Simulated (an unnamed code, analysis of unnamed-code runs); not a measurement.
**Preparing AlClO (Pmmn) as a host crystal**

Aim: the runs on the perfect crystal AlClO (Pmmn) that a defect calculation needs first.

Program: the unnamed code. Level of theory: plane-wave PAW DFT, LDA; relaxation of the host's cell and atoms, in the first sound run; inputs show where later runs differ. Results are calculated unless marked as measured.

### Step 1. Starting point

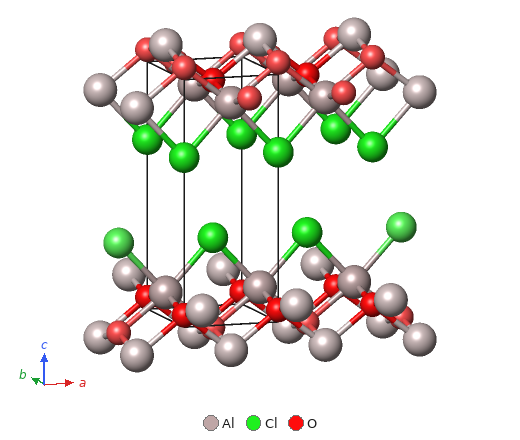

The cell as given, slightly off an axis (aluminium light grey, chlorine green, oxygen red). 2×1×1 cells are drawn. Some periodic images of atoms are drawn too.

### Step 2. Host cell relaxation

Lattice and positions are set free, within the symmetry that the program keeps.

cell/input.yaml reads:

```yaml
crystal:
  lattice:
    - [3.1414402, 0.0, 0.0]
    - [0.0, 3.6190233, 0.0]
    - [0.0, 0.0, 7.9259866]
  atoms:
    - { symbol: Al, position: [0.5, 0.0, 0.89637342] }
    - { symbol: Al, position: [0.0, 0.5, 0.10362658] }
    - { symbol: Cl, position: [0.0, 0.0, 0.68555088] }
    - { symbol: Cl, position: [0.5, 0.5, 0.31444912] }
    - { symbol: O, position: [0.5, 0.5, 0.95138875] }
    - { symbol: O, position: [0.0, 0.0, 0.04861125] }
basis:
  ecutwfc: 420
  xc_grid: 2
hamiltonian:
  xc: lda
kpoints:
  mp_grid: { grid: [9, 8, 4] }
scf:
  occupations: { method: fixed }
  max_iter: 100
relax:
  f_tol: 0.005
  max_steps: 60
  cell: {}
output:
  forces: true
  stress: true
checkpoint:
  write: "../cell.run"
  compress: false
  write_wavefunctions: false
  write_every: 100000
```

The run is started by

```bash
> dft run input.yaml --threads 4 --pin off --max-ram 7536MiB --backend cpu --events-out ev --progress --plain --runs-dir out
```

Numbers of over 12 decimals in the logs are rounded to 6 here.

The log of the run:

```text
[... repeated set-up lines and file paths are left out, and long positions are rounded to six places ...]
Engine: dft, x86_64-unknown-linux-gnu
Pseudopotentials: kind: paw
Pseudopotential: Al, paw, valence charge 3, recommended cutoff 420 eV (normal), Al.paw
Pseudopotential: Cl, paw, valence charge 7, recommended cutoff 420 eV (normal), Cl.paw
Pseudopotential: O, paw, valence charge 6, recommended cutoff 420 eV (normal), O.paw
Functional definition: SPW92
  exchange = slater_x
  correlation = pw_c
Crystal: 6 atoms, lattice volume = 90.110 Å³
Basis set: ecut = 420 eV, 1745 PW (Γ), exchange–correlation on 48×50×108 points (8 copies of the dense FFT grid, shifted against one another)
Bands: 22, of which v1, the nominal top of the filled ones, is band 16 counted from 1 (15 counted from 0)
Symmetry: 8 space group operations
Space group: Pmmn (ITA 59), of the structure as read, at distance tolerance 4.5e-5 Å
k-points: 75 of 288
Non-local potential: Al, projectors of the file, l = 0: 2, l = 1: 2, l = 2: 1
Non-local potential: Cl, projectors of the file, l = 0: 2, l = 1: 2, l = 2: 2
Non-local potential: O, projectors of the file, l = 0: 2, l = 1: 2, l = 2: 1
PAW form: soft (Blöchl's): semilocal exchange-correlation on the pseudo side does not see the compensation charge
PAW frozen core: Al, regenerated for the run's functional, and the local potential with it (the file was generated under x = pbe(κ = 0.804, μ = 0.219515), c = pbe(β = 0.066725))
PAW frozen core: Cl, regenerated for the run's functional, and the local potential with it (the file was generated under x = pbe(κ = 0.804, μ = 0.219515), c = pbe(β = 0.066725))
PAW frozen core: O, regenerated for the run's functional, and the local potential with it (the file was generated under x = pbe(κ = 0.804, μ = 0.219515), c = pbe(β = 0.066725))
PAW one-centre angular grid: Al, 110 points (default); XC on 64 Gauss nodes
PAW one-centre angular grid: Cl, 110 points (default); XC on 64 Gauss nodes
PAW one-centre angular grid: O, 110 points (default); XC on 64 Gauss nodes
Initial density: superposition of atomic densities (neutral atoms: chi_scale 0, normalization atom), corrected by the library's trained network
Initial wavefunctions: pseudopotential atomic-orbital guess
Functional: x = slater, c = lda
SCF iter   1: F=—  HF=-4234.107407 eV  |F-HF|=—  |Δ(HF+E_count)|=         —  Δρ=1.08e-2  dr2=9.38e-2  ethr=1.77e-3  ⟨swp⟩=5.2  Hψ=7708  notcnv=0  defer=270
preconditioner: auto → none  [insulator: Δε(μ)=5.486 eV  Ē_g=14.392 eV  n_scr=16 (ndim 8)  ℏωp=22.1 eV  f_vac=0.053  ε∞_Penn≈3.4]
SCF iter   2: F=—  HF=-4234.083134 eV  |F-HF|=—  |Δ(HF+E_count)|=   2.43e-2  Δρ=5.50e-3  dr2=1.49e-2  ethr=2.93e-4  ⟨swp⟩=2.0  Hψ=3551  notcnv=0  defer=298
SCF iter   3: F=—  HF=-4234.078814 eV  |F-HF|=—  |Δ(HF+E_count)|=   4.32e-3  Δρ=1.76e-3  dr2=1.58e-3  ethr=4.66e-5  ⟨swp⟩=2.0  Hψ=2827  notcnv=0  defer=224
automatic band count: iteration 3 solves 21 bands in place of 22: the levels show a gap, and the empty bands left out lie too high to hold charge; the band table lists the bands solved (type scf.n_extra_bands for more)
SCF iter   4: F=—  HF=-4234.078537 eV  |F-HF|=—  |Δ(HF+E_count)|=   2.77e-4  Δρ=6.71e-4  dr2=6.68e-4  ethr=4.95e-6  ⟨swp⟩=2.2  Hψ=2563  notcnv=0  defer=224
SCF iter   5: F=—  HF=-4234.078368 eV  |F-HF|=—  |Δ(HF+E_count)|=   1.69e-4  Δρ=1.10e-4  dr2=1.11e-5  ethr=2.09e-6  ⟨swp⟩=2.1  Hψ=2186  notcnv=0  defer=225
SCF iter   6: F=—  HF=-4234.078366 eV  |F-HF|=—  |Δ(HF+E_count)|=   2.23e-6  Δρ=2.91e-5  dr2=3.53e-7  ethr=3.47e-8  ⟨swp⟩=2.0  Hψ=2576  notcnv=0  defer=84
SCF iter   7: F=-4234.078366 eV  HF=-4234.078366 eV  |F-HF|=7.13e-9  |Δ(HF+E_count)|=   6.58e-9  Δρ=5.76e-6  dr2=1.59e-8  ethr=3.13e-10  ⟨swp⟩=5.0  Hψ=6023  notcnv=0
SCF 1 converged in 7 iterations: F = -4234.078366 eV  dr2 = 1.59e-8
  greatest PAW one-centre occupation: 0.899 electrons in one spin orbital (limit 2), on the Cl atom at site 3 (counted from 0), in its partial waves of l = 0
relax step   1: F+E_penalty+E_count = -4234.07836602 eV  Δ(F+E_penalty+E_count) = +0.000e0 eV  max|allowed force component| = 1.136e-1 eV/Å  Δτ_max = 0.0000 Å  P = -2.575 GPa  Ω = 90.110 Å³  (7 SCF iters, dr2 threshold 1.00e-7 eV, accepted)
[... the SCF cycles and remarks between the steps are left out from here to the last step ...]
relax step   2: F+E_penalty+E_count = -4234.10291832 eV  Δ(F+E_penalty+E_count) = -2.455e-2 eV  max|allowed force component| = 1.140e-1 eV/Å  Δτ_max = 0.0607 Å  P = -1.192 GPa  Ω = 87.119 Å³  energy of the carried Pulay correction = +7.461e-3 eV  (6 SCF iters, dr2 threshold 6.00e-7 eV, accepted)
relax step   3: F+E_penalty+E_count = -4234.10995754 eV  Δ(F+E_penalty+E_count) = -7.039e-3 eV  max|allowed force component| = 7.811e-2 eV/Å  Δτ_max = 0.0090 Å  P = +0.245 GPa  Ω = 85.803 Å³  energy of the carried Pulay correction = +1.083e-2 eV  (5 SCF iters, dr2 threshold 6.00e-7 eV, accepted)
relax step   4: F+E_penalty+E_count = -4234.10970493 eV  Δ(F+E_penalty+E_count) = +2.526e-4 eV  max|allowed force component| = 1.775e-2 eV/Å  Δτ_max = 0.0033 Å  P = -0.014 GPa  Ω = 86.100 Å³  energy of the carried Pulay correction = +1.006e-2 eV  (4 SCF iters, dr2 threshold 6.00e-7 eV, accepted)
relax step   5: F+E_penalty+E_count = -4234.10974284 eV  Δ(F+E_penalty+E_count) = -3.791e-5 eV  max|allowed force component| = 3.648e-3 eV/Å  Δτ_max = 0.0005 Å  P = -0.003 GPa  Ω = 86.091 Å³  energy of the carried Pulay correction = +1.009e-2 eV  (4 SCF iters, dr2 threshold 1.97e-8 eV, accepted)
relax step   6: F+E_penalty+E_count = -4234.10212625 eV  Δ(F+E_penalty+E_count) = +7.617e-3 eV  max|allowed force component| = 3.549e-3 eV/Å  Δτ_max = 0.0000 Å  P = -0.164 GPa  Ω = 86.091 Å³  stress off target by 2.22e-1 GPa  SCF on the basis re-selected at this cell (its energy is not comparable with the rows above)  (7 SCF iters)
relax step   7: F+E_penalty+E_count = -4234.10356426 eV  Δ(F+E_penalty+E_count) = -1.438e-3 eV  max|allowed force component| = 1.659e-2 eV/Å  Δτ_max = 0.0105 Å  P = -0.006 GPa  Ω = 85.636 Å³  energy of the carried Pulay correction = +1.150e-3 eV  (6 SCF iters, dr2 threshold 1.24e-7 eV, accepted)
relax step   8: F+E_penalty+E_count = -4234.10370600 eV  Δ(F+E_penalty+E_count) = -1.417e-4 eV  max|allowed force component| = 4.612e-3 eV/Å  Δτ_max = 0.0028 Å  P = -0.023 GPa  Ω = 85.589 Å³  energy of the carried Pulay correction = +1.266e-3 eV  (6 SCF iters, dr2 threshold 1.72e-8 eV, accepted)
relax step   9: F+E_penalty+E_count = -4234.10372918 eV  Δ(F+E_penalty+E_count) = -2.318e-5 eV  max|allowed force component| = 1.109e-3 eV/Å  Δτ_max = 0.0006 Å  P = +0.002 GPa  Ω = 85.584 Å³  energy of the carried Pulay correction = +1.280e-3 eV  (5 SCF iters, dr2 threshold 1.03e-8 eV, accepted)
iter 1 solved again at ethr=4.74e-7 eV; its pass at ethr=3.10e-3 eV (dr2=1.52e-4 eV) is discarded
SCF iter   1: F=—  HF=-4234.102427 eV  |F-HF|=—  |Δ(HF+E_count)|=         —  Δρ=4.99e-5  dr2=3.00e-7  ethr=4.74e-7  ⟨swp⟩=3.0  Hψ=11953  notcnv=0  defer=300
SCF iter   2: F=—  HF=-4234.102427 eV  |F-HF|=—  |Δ(HF+E_count)|=   7.55e-7  Δρ=2.35e-5  dr2=1.12e-7  ethr=9.37e-10  ⟨swp⟩=2.2  Hψ=2714  notcnv=0  defer=272
SCF iter   3: F=—  HF=-4234.102427 eV  |F-HF|=—  |Δ(HF+E_count)|=   1.67e-8  Δρ=1.14e-5  dr2=3.78e-8  ethr=3.51e-10  ⟨swp⟩=2.0  Hψ=2532  notcnv=0  defer=272
SCF iter   4: F=—  HF=-4234.102427 eV  |F-HF|=—  |Δ(HF+E_count)|=   2.18e-9  Δρ=1.60e-6  dr2=4.23e-9  ethr=1.18e-10  ⟨swp⟩=2.0  Hψ=2468  notcnv=0  defer=272
SCF iter   5: F=—  HF=-4234.102427 eV  |F-HF|=—  |Δ(HF+E_count)|=  9.75e-10  Δρ=5.74e-7  dr2=8.87e-11  ethr=1.32e-11  ⟨swp⟩=2.1  Hψ=2085  notcnv=0  defer=272
SCF iter   6: F=-4234.102427 eV  HF=-4234.102427 eV  |F-HF|=1.00e-11  |Δ(HF+E_count)|=  1.91e-11  Δρ=1.54e-7  dr2=1.11e-11  ethr=1.00e-12  ⟨swp⟩=4.0  Hψ=5517  notcnv=0
SCF 10 converged in 6 iterations: F = -4234.102427 eV  dr2 = 1.11e-11
relax step  10: F+E_penalty+E_count = -4234.10242738 eV  Δ(F+E_penalty+E_count) = +1.302e-3 eV  max|allowed force component| = 1.085e-3 eV/Å  Δτ_max = 0.0000 Å  P = -0.012 GPa  Ω = 85.584 Å³  stress off target by 4.19e-2 GPa  SCF on the basis re-selected at this cell (its energy is not comparable with the rows above)  (6 SCF iters)
basis re-selected at this cell: Δ(F+E_penalty+E_count) = +1.302e-3 eV, ΔP = -0.014 GPa vs the last step (what re-selecting the basis moved, of the pressure what is left beyond the Pulay correction that the steps carried, after the strain that the cell walked [...]
SCF converged after 6 iterations
Free energy (F): -4234.102427 eV
Harris-Foulkes:  -4234.102427 eV  (|F-HF|=1.00e-11)
Internal energy: -4234.102427 eV  (E = F + TS)
E sigma→0 (E₀):  -4234.102427 eV
Fermi energy:    4.086225 eV
--- Per-component energies (eV) ---
  E_band       = -58.750717
  E_kinetic    = 733.926640
  E_local      = -1649.962938  (includes V_loc(G=0)·N_el)
  E_nonlocal   = 179.848223
  E_hartree    = 625.780434
  E_xc         = -440.641183
  E_vxc        = -494.766841  (∫ρ·V_xc dr)
  E_paw        = -2432.556621  (= ΣΔE_a)
  E_vpaw       = -79.361860  (= ΣTr[D̂ρ^β])
  E_aug_tail   = 0.005302  (compensation charges beyond the density's cutoff)
  E_ewald      = -1251.188544
  E_core_change = 0.686260  (= ΣΔE_core)
  E_smearing   = -0.000000  (= −TS)
  E_closure    = -0.000000  (closes the sum)
  Σ components = -4234.102427   (vs F -4234.102427, Δ=0.00e0)
--- Forces (eV/Å), atoms counted from 1 ---
  atom   1  Al     0.00000000     0.00000000     0.00022700
  atom   2  Al     0.00000000     0.00000000    -0.00022700
  atom   3  Cl     0.00000000     0.00000000     0.00108490
  atom   4  Cl     0.00000000     0.00000000    -0.00108490
  atom   5  O      0.00000000     0.00000000     0.00084689
  atom   6  O      0.00000000     0.00000000    -0.00084689
  max |Σ_I F_I| component: 0.00e0 eV/Å
--- Stress (GPa, compression-positive) ---
       -0.002152       0.000000       0.000000
        0.000000       0.007261       0.000000
        0.000000       0.000000      -0.041928
  P = ⅓ Tr σ = -0.0123 GPa (-0.123 kbar)
--- Relaxed structure (8 steps of the walk, 8 accepted, 2 SCFs on fresh bases) ---
  F+E_penalty+E_count = -4234.10242738 eV   max|allowed force component| = 1.085e-3 eV/Å   (the final SCF, on the basis selected at the relaxed cell)
  cell:  # Å, volume = 85.5836 Å³
    - [3.111788, 0.0, 0.0]
    - [0.0, 3.596335, 0.0]
    - [0.0, 0.0, 7.647512]
  atoms:
    - { symbol: Al, position: [0.5, 0.0, 0.893125] }
    - { symbol: Al, position: [0, 0.500000, 0.106875] }
    - { symbol: Cl, position: [0, 0.0, 0.675485] }
    - { symbol: Cl, position: [0.5, 0.500000, 0.324515] }
    - { symbol: O, position: [0.5, 0.500000, 0.949800] }
    - { symbol: O, position: [0, 0.0, 0.050200] }
```

It took 16 s on 4 threads of Intel Xeon Platinum 8488C (Sapphire Rapids), shared host; peak memory 0.59 GiB; 40 s of CPU time.

The steps of the relaxation:

```
step  energy less that of the first step (eV)  largest force component (eV/Å)  pressure (GPa)  volume (Å³)
   1                                   0.0000                          0.1136           -2.57        90.11
   2                                  -0.0246                          0.1140           -1.19        87.12
   3                                  -0.0316                          0.0781            0.25        85.80
   4                                  -0.0313                          0.0178           -0.01        86.10
   5                                  -0.0314                          0.0036            0.00        86.09
   6                                  -0.0238                          0.0035           -0.16        86.09
   7                                  -0.0252                          0.0166           -0.01        85.64
   8                                  -0.0253                          0.0046           -0.02        85.59
   9                                  -0.0254                          0.0011            0.00        85.58
 10*                                  -0.0241                          0.0011           -0.01        85.58
```

Relaxation steps marked * repeat the geometry before them on a plane-wave basis chosen anew for their cell, so energy and pressure can jump there. The log counts 2 steps on a newly chosen plane-wave basis, not all of them marked here; energy and pressure can jump at such steps.

Forces are held to the 8 operations that the run works with; a distortion that breaks them can't arise in this run.

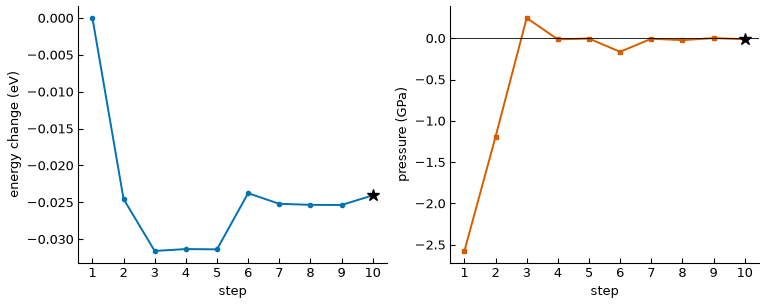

Energy and pressure along the relaxation. Stars mark steps on a basis chosen anew.

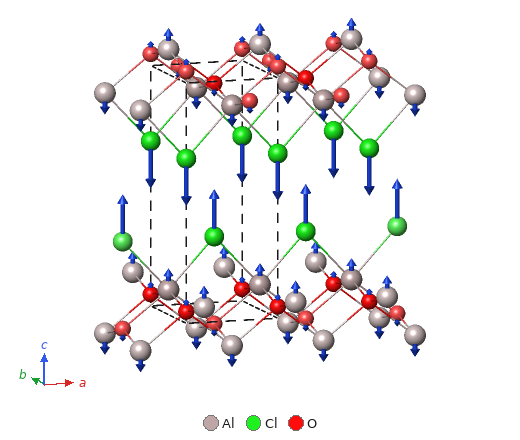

Displacements in the relaxation, exaggerated, measured against the changing cell; the longest in the cell stands for 0.08 Å. 2×1×1 cells are drawn. Some periodic images of atoms are drawn too.

```
conventional cell, symmetrised  before  after  change
                         a (Å)   3.141  3.112  -0.9 %
                         b (Å)   3.619  3.596  -0.6 %
                         c (Å)   7.926  7.648  -3.5 %
              volume (Å³/atom)   15.02  14.26  -5.0 %
```

The atoms that moved most (Å, as changes of fractional coordinates times the final cell):

```
atom     dx     dy      dz  length
 Cl4  0.000  0.000   0.077   0.077
 Cl3  0.000  0.000  -0.077   0.077
 Al1  0.000  0.000  -0.025   0.025
 Al2  0.000  0.000   0.025   0.025
  O6  0.000  0.000   0.012   0.012
  O5  0.000  0.000  -0.012   0.012
```

The relaxed structure:

```xyz
6
Lattice="3.1118 0.0000 0.0000 0.0000 3.5963 0.0000 0.0000 0.0000 7.6475" Properties=species:S:1:pos:R:3 pbc="T T T"
Al    1.5559    0.0000    6.8302
Al    0.0000    1.7982    0.8173
Cl    0.0000    0.0000    5.1658
Cl    1.5559    1.7982    2.4817
O     1.5559    1.7982    7.2636
O     0.0000    0.0000    0.3839
```

Numbers from this step:

```
pressure : -0.01227 GPa
```

The relaxation ends with a largest force component of 0.0011 eV/Å and a pressure of -0.01 GPa.

(Continued in part 2 of 4.)

[Logs are printed without paths, hosts, clocks, repeated set-up lines and the standing remarks that a program may print on its own settings, such as how far it seeks lower states.]

[Hosts, paths, dates, database ids (printed as entryN), source tags and the programs' standing remarks are cut or masked in the printed files.]

[Runs of the host that timed out are not shown.]

[For some hosts the program warned that the k-mesh of the response run may be too coarse for force constants and the static dielectric constant; such warnings are not always shown.]
